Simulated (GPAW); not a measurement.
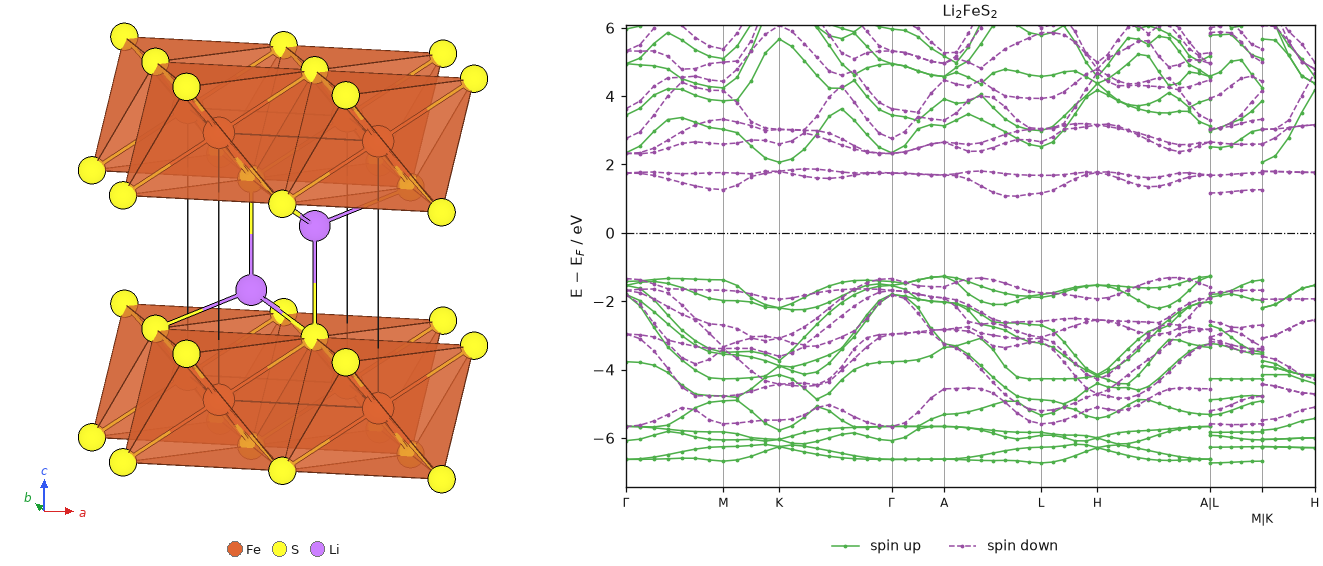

Band structure, beside the structure. Energies are counted from the Fermi level.

System: Li2FeS2, space group P-3m1, 5 atoms in the cell.

Space group P-3m1 (No. 164). a = 3.806 Å, b = 3.806 Å, c = 6.085 Å, α = 90.00°, β = 90.00°, γ = 120.00°
```tsv
atom	site	symmetry	x	y	z
Fe	1a	-3m.	0.0000	0.0000	0.0000
S	2d	3m.	0.6667	0.3333	0.2241
Li	2d	3m.	0.6667	0.3333	0.6408
```

Level of theory: PBE, Fe d U = 4 eV, GPAW PAW data sets (gpaw-data 1.2.1), collinear spin, ferromagnetic start, no spin-orbit coupling, 5×5×3 k mesh, 800 eV cutoff; code GPAW.

### Is there a gap? Give its size, its kind and where the band edges lie.

The material is gapped. The gap along this path is 2.35 eV and indirect, from the valence-band top at A to the conduction-band bottom between A and L; the smallest direct gap within one spin is 2.55 eV, between A and L. The top filled level has spin up and the bottom empty one spin down.

The run ends ferromagnetic, with 4.00 μB a cell. The k mesh is coarse. A cell with one magnetic atom can't hold antiferromagnetic order, which such compounds often take. The cell is at 4 GPa in this functional. The cell comes from a database of computed structures, and whether it is the stable form of this composition wasn't checked.

The PBE+U band structure behind this (5 atoms in its input) needed 2 min of wall time on one thread of Intel Xeon 6985P-C (Granite Rapids). The host was shared, so the time is rough.
